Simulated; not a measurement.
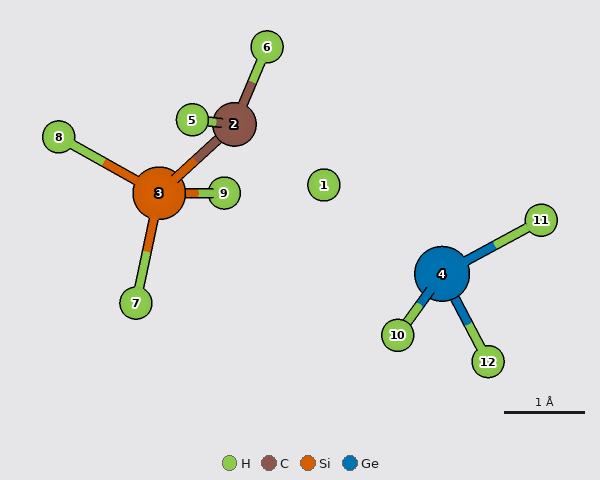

The starting structure (ball-and-stick view, seen at a tilt; atoms are numbered from 1 in the order of the input). Sticks mark near contacts.

## Geometry relaxation, with input and output: CH9GeSi (part 1 of 2)

System: CH9GeSi, multiplicity 2.
Method: UKS PBE0-D4/def2-SVP.

The input holds or restrains some coordinates. Forces given for the steps count only the free coordinates. Figures and captions count atoms from 1; the log counts them from 0 in places.

Input:
```yaml
crystal:
  periodic: [false, false, false]
  atoms:
    - {symbol: H, position_ang: [-0.511400, -0.230200, 0.290800]}
    - {symbol: C, position_ang: [0.664200, -0.948100, 0.465000]}
    - {symbol: Si, position_ang: [1.917900, -0.356200, -0.802000]}
    - {symbol: Ge, position_ang: [-2.152600, 0.900400, 0.338000]}
    - {symbol: H, position_ang: [0.926400, -0.741900, 1.496300]}
    - {symbol: H, position_ang: [0.353000, -1.981200, 0.362500]}
    - {symbol: H, position_ang: [2.069300, 1.096000, -0.686300]}
    - {symbol: H, position_ang: [3.212100, -0.998800, -0.555400]}
    - {symbol: H, position_ang: [1.448200, -0.706700, -2.143900]}
    - {symbol: H, position_ang: [-1.940100, 1.968400, 1.403000]}
    - {symbol: H, position_ang: [-3.490100, 0.283900, 0.735400]}
    - {symbol: H, position_ang: [-2.496800, 1.714400, -0.903500]}
basis:
  gaussian: {orbitals: def2-SVP}
magnetization: {spin_polarized: true, initial_magnetization: 1}
hamiltonian: {xc: pbe0, dispersion: d4}
relax: {f_tol: 0.04, max_steps: 150, escape_saddle: false, constraints: [{distance: [0, 3]}, {distance: [0, 1]}]}
```

Run on 8 threads of Intel Xeon @ 2.50GHz, 180 GiB of memory available, shared host.

Launch command:
```bash
dft run in.yaml --threads 8 --pin off --events-out ev --progress --plain --max-ram 19148MiB
```

Log:
```
Functional definition: PBE0
  name "PBE0"
  cite "Adamo & Barone, J. Chem. Phys. 110, 6158 (1999) doi:10.1063/1.478522"
  cite "Perdew, Burke & Ernzerhof, Phys. Rev. Lett. 77, 3865 (1996) doi:10.1103/PhysRevLett.77.3865"
  parent pbe
  parameter a = 0.25
  parameter kappa = 0.804
  parameter beta = 0.06672455060314922
  exchange = (1 - a)*pbe_x(kappa = kappa, mu = beta*pi^2/3) + a*exact_x
  correlation = pbe_c(beta = beta)
1174 factors; integrals over basis functions are off by at most 6.5e-4 eV
mean field evaluation 1: about -65550.7567 eV, gradient 2.8e1 eV
mean field evaluation 2: about -65547.5779 eV, gradient 3.5e1 eV
mean field evaluation 4: about -65554.6287 eV, gradient 7.5e-1 eV
mean field evaluation 8: about -65554.6386 eV, gradient 3.7e-2 eV
mean field evaluation 16: about -65554.6386 eV, gradient 7.1e-5 eV
mean field -65554.63864378 eV, -2409.0885356289 hartree, gradient 7.1e-5 eV, S^2 0.756786; 0 other end points of the search recorded, 0 dependent functions left out
the calculation of the forces begins
reference -65554.63867703 eV, -2409.0885368507 hartree; 31, 30 occupied and 78, 79 virtual orbitals, 1174 factors
relax step   1: F+E_penalty+E_count = -65554.81448411 eV  Δ(F+E_penalty+E_count) = +0.000e0 eV  max|allowed force component| = 6.034e-1 eV/Å  Δτ_max = 0.0000 Å  (27 SCF iters, accepted)
  distance H 0 - Ge 3 held at 1.993495 Å   reaction = -2.1759e-1 eV/Å
  distance H 0 - C 1 held at 1.388438 Å   reaction = +2.3303e0 eV/Å
these checks for a lower state are left out or cut short: starts, cluster_reference, orbital_swaps, neighbouring_geometries, increment
1174 factors; integrals over basis functions are off by at most 7.1e-4 eV
mean field -65554.77841901 eV, -2409.0936722739 hartree, gradient 2.4e-5 eV, S^2 0.756633; 0 other end points of the search recorded, 0 dependent functions left out
the calculation of the forces begins
reference -65554.77845189 eV, -2409.0936734824 hartree; 31, 30 occupied and 78, 79 virtual orbitals, 1174 factors
relax step   2: F+E_penalty+E_count = -65554.95610260 eV  Δ(F+E_penalty+E_count) = -1.416e-1 eV  max|allowed force component| = 3.501e-1 eV/Å  Δτ_max = 0.1936 Å  (30 SCF iters, accepted)
  distance H 0 - Ge 3 held at 1.993495 Å   reaction = -2.5910e-2 eV/Å
  distance H 0 - C 1 held at 1.388438 Å   reaction = +2.3439e0 eV/Å
these checks for a lower state are left out or cut short: starts, cluster_reference, orbital_swaps, neighbouring_geometries, increment
1174 factors; integrals over basis functions are off by at most 7.3e-4 eV
mean field -65554.79846940 eV, -2409.0944091122 hartree, gradient 3.3e-5 eV, S^2 0.756616; 0 other end points of the search recorded, 0 dependent functions left out
the calculation of the forces begins
reference -65554.79850240 eV, -2409.0944103247 hartree; 31, 30 occupied and 78, 79 virtual orbitals, 1174 factors
relax step   3: F+E_penalty+E_count = -65554.97597358 eV  Δ(F+E_penalty+E_count) = -1.987e-2 eV  max|allowed force component| = 7.183e-2 eV/Å  Δτ_max = 0.0455 Å  (28 SCF iters, accepted)
  distance H 0 - Ge 3 held at 1.993495 Å   reaction = -3.9119e-2 eV/Å
  distance H 0 - C 1 held at 1.388438 Å   reaction = +2.3019e0 eV/Å
these checks for a lower state are left out or cut short: starts, cluster_reference, orbital_swaps, neighbouring_geometries, increment
1174 factors; integrals over basis functions are off by at most 7.3e-4 eV
mean field evaluation 32: about -65554.7997 eV, gradient 8.4e-4 eV
mean field -65554.79970989 eV, -2409.0944546993 hartree, gradient 2.2e-5 eV, S^2 0.756624; 0 other end points of the search recorded, 0 dependent functions left out
the calculation of the forces begins
reference -65554.79974289 eV, -2409.0944559119 hartree; 31, 30 occupied and 78, 79 virtual orbitals, 1174 factors
relax step   4: F+E_penalty+E_count = -65554.97744576 eV  Δ(F+E_penalty+E_count) = -1.472e-3 eV  max|allowed force component| = 1.787e-2 eV/Å  Δτ_max = 0.0156 Å  (26 SCF iters, accepted)
  distance H 0 - Ge 3 held at 1.993495 Å   reaction = +3.0739e-4 eV/Å
  distance H 0 - C 1 held at 1.388438 Å   reaction = +2.3106e0 eV/Å
these checks for a lower state are left out or cut short: starts, cluster_reference, orbital_swaps, neighbouring_geometries, increment
1174 factors; integrals over basis functions are off by at most 7.3e-4 eV
mean field -65554.80038269 eV, -2409.0944794240 hartree, gradient 1.3e-5 eV, S^2 0.756631; 0 other end points of the search recorded, 0 dependent functions left out
the calculation of the forces begins
reference -65554.80041569 eV, -2409.0944806369 hartree; 31, 30 occupied and 78, 79 virtual orbitals, 1174 factors
relax step   5: F+E_penalty+E_count = -65554.97845850 eV  Δ(F+E_penalty+E_count) = -1.013e-3 eV  max|allowed force component| = 2.631e-2 eV/Å  Δτ_max = 0.0278 Å  (26 SCF iters, accepted)
  distance H 0 - Ge 3 held at 1.993495 Å   reaction = +2.6088e-2 eV/Å
  distance H 0 - C 1 held at 1.388438 Å   reaction = +2.3158e0 eV/Å
these checks for a lower state are left out or cut short: starts, cluster_reference, orbital_swaps, neighbouring_geometries, increment
1174 factors; integrals over basis functions are off by at most 7.2e-4 eV
mean field -65554.80133278 eV, -2409.0945143393 hartree, gradient 3.6e-5 eV, S^2 0.756650; 0 other end points of the search recorded, 0 dependent functions left out
the calculation of the forces begins
reference -65554.80136581 eV, -2409.0945155533 hartree; 31, 30 occupied and 78, 79 virtual orbitals, 1174 factors
relax step   6: F+E_penalty+E_count = -65554.97992376 eV  Δ(F+E_penalty+E_count) = -1.465e-3 eV  max|allowed force component| = 4.927e-2 eV/Å  Δτ_max = 0.0567 Å  (27 SCF iters, accepted)
  distance H 0 - Ge 3 held at 1.993495 Å   reaction = +4.3043e-2 eV/Å
  distance H 0 - C 1 held at 1.388438 Å   reaction = +2.3150e0 eV/Å
these checks for a lower state are left out or cut short: starts, cluster_reference, orbital_swaps, neighbouring_geometries, increment
1174 factors; integrals over basis functions are off by at most 7.1e-4 eV
mean field -65554.80233616 eV, -2409.0945512128 hartree, gradient 5.0e-5 eV, S^2 0.756654; 0 other end points of the search recorded, 0 dependent functions left out
the calculation of the forces begins
reference -65554.80236923 eV, -2409.0945524283 hartree; 31, 30 occupied and 78, 79 virtual orbitals, 1174 factors
relax step   7: F+E_penalty+E_count = -65554.98127935 eV  Δ(F+E_penalty+E_count) = -1.356e-3 eV  max|allowed force component| = 7.657e-2 eV/Å  Δτ_max = 0.0816 Å  (26 SCF iters, accepted)
  distance H 0 - Ge 3 held at 1.993495 Å   reaction = +2.2001e-2 eV/Å
  distance H 0 - C 1 held at 1.388438 Å   reaction = +2.2878e0 eV/Å
these checks for a lower state are left out or cut short: starts, cluster_reference, orbital_swaps, neighbouring_geometries, increment
1174 factors; integrals over basis functions are off by at most 6.9e-4 eV
mean field -65554.80341142 eV, -2409.0945907280 hartree, gradient 3.4e-5 eV, S^2 0.756658; 0 other end points of the search recorded, 0 dependent functions left out
the calculation of the forces begins
reference -65554.80344450 eV, -2409.0945919436 hartree; 31, 30 occupied and 78, 79 virtual orbitals, 1174 factors
relax step   8: F+E_penalty+E_count = -65554.98223630 eV  Δ(F+E_penalty+E_count) = -9.569e-4 eV  max|allowed force component| = 5.811e-2 eV/Å  Δτ_max = 0.0442 Å  (27 SCF iters, accepted)
  distance H 0 - Ge 3 held at 1.993495 Å   reaction = +1.0371e-2 eV/Å
  distance H 0 - C 1 held at 1.388438 Å   reaction = +2.2816e0 eV/Å
these checks for a lower state are left out or cut short: starts, cluster_reference, orbital_swaps, neighbouring_geometries, increment
1174 factors; integrals over basis functions are off by at most 6.8e-4 eV
mean field -65554.80453651 eV, -2409.0946320742 hartree, gradient 3.4e-5 eV, S^2 0.756648; 0 other end points of the search recorded, 0 dependent functions left out
the calculation of the forces begins
reference -65554.80456957 eV, -2409.0946332893 hartree; 31, 30 occupied and 78, 79 virtual orbitals, 1174 factors
relax step   9: F+E_penalty+E_count = -65554.98307311 eV  Δ(F+E_penalty+E_count) = -8.368e-4 eV  max|allowed force component| = 3.720e-2 eV/Å  Δτ_max = 0.0468 Å  (26 SCF iters, accepted)
  distance H 0 - Ge 3 held at 1.993495 Å   reaction = -1.7753e-3 eV/Å
  distance H 0 - C 1 held at 1.388438 Å   reaction = +2.2797e0 eV/Å
1174 factors; integrals over basis functions are off by at most 6.8e-4 eV
mean field evaluation 64: about -65547.5468 eV, gradient 3.6e1 eV
```

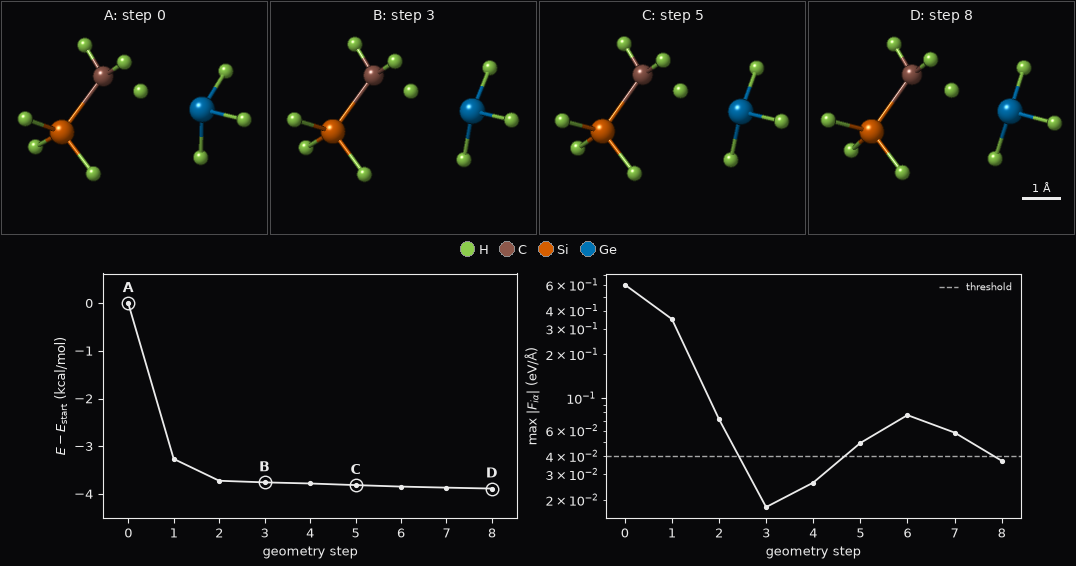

Frames of the restrained relaxation (ball-and-stick view, seen at a tilt) above the curves, on which the letters mark them (the first geometry is step 0 here and step 1 in the log).

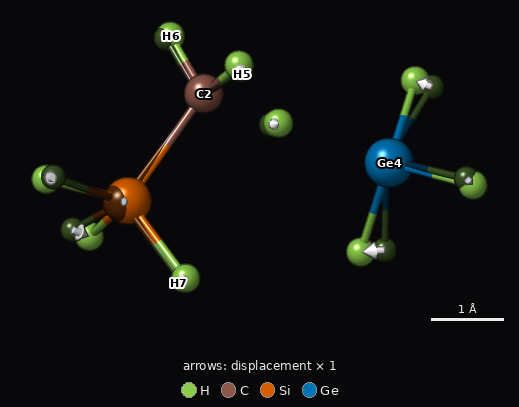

Start (faint) and end (solid) with the displacements as white arrows, at true length (ball-and-stick view, seen at a tilt). The two geometries are laid on each other by the best rigid fit. The energy falls by 3.89 kcal/mol in 8 geometry steps. Largest force component: 0.6 eV/Å at the start, 0.037 eV/Å at the end. H12 moves most after the best rigid fit: 0.34 Å. Largest moves by element: H 0.34 Å, Si 0.09 Å, C 0.07 Å, Ge 0.07 Å. Among the contacts that change: Si3–H8 1.466 → 1.500 Å, Si3–H7 1.465 → 1.497 Å, Ge4–H10 1.523 → 1.544 Å, Ge4–H11 1.525 → 1.543 Å. Among the angles that change: H10–Ge4–H11 102.9° → 110.4°, H10–Ge4–H12 103.1° → 110.6°, C2–Si3–H8 109.7° → 111.8°. (Atoms are counted from 1 in the order of the input.)

Time and hardware: the PBE0-D4/def2-SVP run behind this (12 atoms in its input) needed 30 s of wall time on 8 threads of Intel Xeon at 2.5 GHz. The machine was shared with other jobs. The program was a development build.
